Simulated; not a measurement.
# TiO₂ splits light in two

Rutile (TiO₂), tetragonal, space group P4₂/mnm (No. 136), with a = 4.592 Å and c = 2.957 Å. The program computed the response with PBE, from independent transitions between the bands, on a mesh of 6 × 6 × 8 k-points.

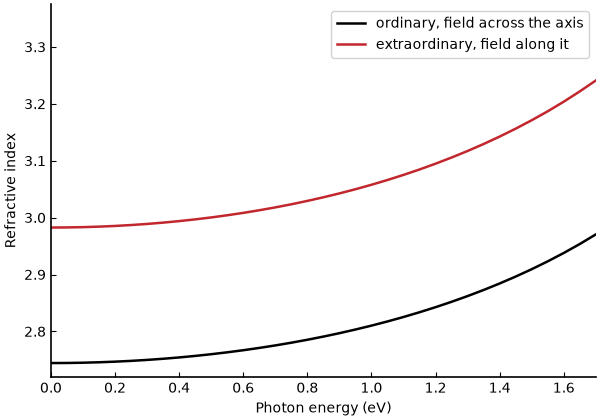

| photon energy (eV) | ordinary | extraordinary | difference |
| --- | --- | --- | --- |
| 0 | 2.744 | 2.983 | 0.239 |
| 1 | 2.810 | 3.058 | 0.248 |

In this calculation the crystal is optically positive below the gap: light polarised along the optic axis sees the higher index, and the difference far below the gap is 0.239. At 1.7 eV, just below the smallest vertical gap on the mesh of 1.90 eV, it is 0.270. The run leaves out local fields, which act differently on the two directions, so the difference may come out otherwise with them.

Small bumps, above all near the onset, can be left over from the k-mesh. Excitons, which would raise the index near the gap, are left out. Since PBE tends to underestimate gaps, a measured index is probably lower.

The run (SCF and optical response, PBE, TiO2, 6 atoms, k-mesh 5×5×8, cutoff 420 eV, dense mesh 6×6×8) took 57 s on 4 threads of Arm Neoverse N1, shared host.
